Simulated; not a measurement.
# CaHCl stack of four layers: projected density of states

CaHCl stack of four layers, with a = 3.851 Å in the plane. Computed with PBEsol (a plane-wave cutoff of 420 eV and 8 × 8 × 1 k-points). The curves are smoothed (Gaussian, σ = 0.1 eV). Zero is the top of the valence band. Much of the empty weight without a curve is what the projection leaves unassigned; part of that should be Ca 3d, which it lacks.

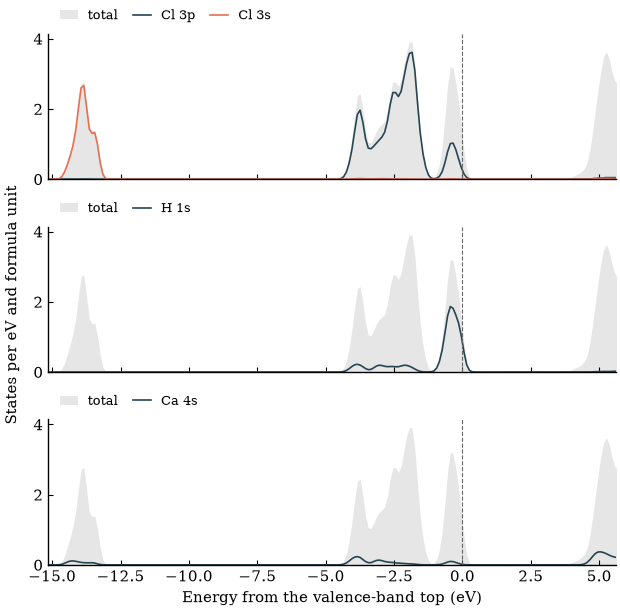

## Questions

1. Which shell gives the states between −14.5 and −13.2 eV, and how many electrons per formula unit do they hold?
2. Where in the plot is the highest peak of filled states, and what makes it?
3. Read off the gap.
4. Which shell makes up most of the top of the valence band?

## Answers

1. Almost purely Cl 3s (94 %); 2 electrons.
2. Near −1.9 eV; almost purely Cl 3p (92 %).
3. About 3.8 eV.
4. Mostly H 1s (62 %) with Cl 3p (28 %), counted over the uppermost 1 eV.

PBEsol as a rule gives too small a gap.

Cost of the run (SCF, states at listed k-points and DOS, PBEsol, CaHCl, 24 atoms, k-mesh 8×8×1, cutoff 420 eV): 1.7 min of wall time on 4 threads of Arm Neoverse N1, shared host.
